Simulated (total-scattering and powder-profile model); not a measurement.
# The size of a Sr₃Fe₂Cl₂O₄ particle from small-angle scattering

A sphere 1.2 nm across, with 51 atoms, was cut from crystalline Sr₃Fe₂Cl₂O₄, and its scattering of X-rays was summed over all pairs of atoms. It lies in vacuum.

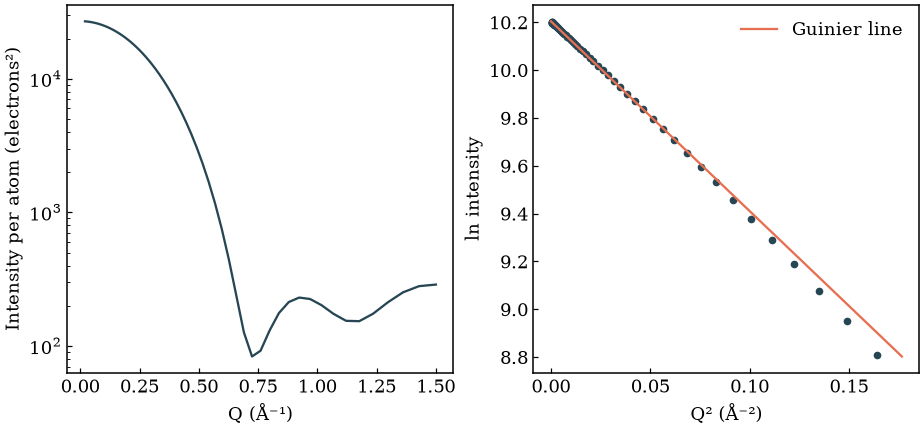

At small Q the intensity follows exp(−Q²R_g²/3). The slope of ln I against Q² is −7.9 Å², so R_g = √(3 × 7.9) = 4.9 Å; the atoms' positions give 4.8 Å. For a smooth sphere R_g = √(3/5) R, 4.6 Å for the radius of 6 Å. The first minimum, at 0.74 Å⁻¹, tells the size too: a sphere has it where QR = 4.49, so R = 6.1 Å. Whether Sr₃Fe₂Cl₂O₄ takes this structure at room conditions isn't tested here.

Unless a measurement is named, the values are calculated.

Measured cost of a run of the study that this comes from (pymatgen, X-ray powder pattern, Sr3Fe2Cl2O4): 1.5 s on 1 thread of Arm Neoverse V1, shared host.
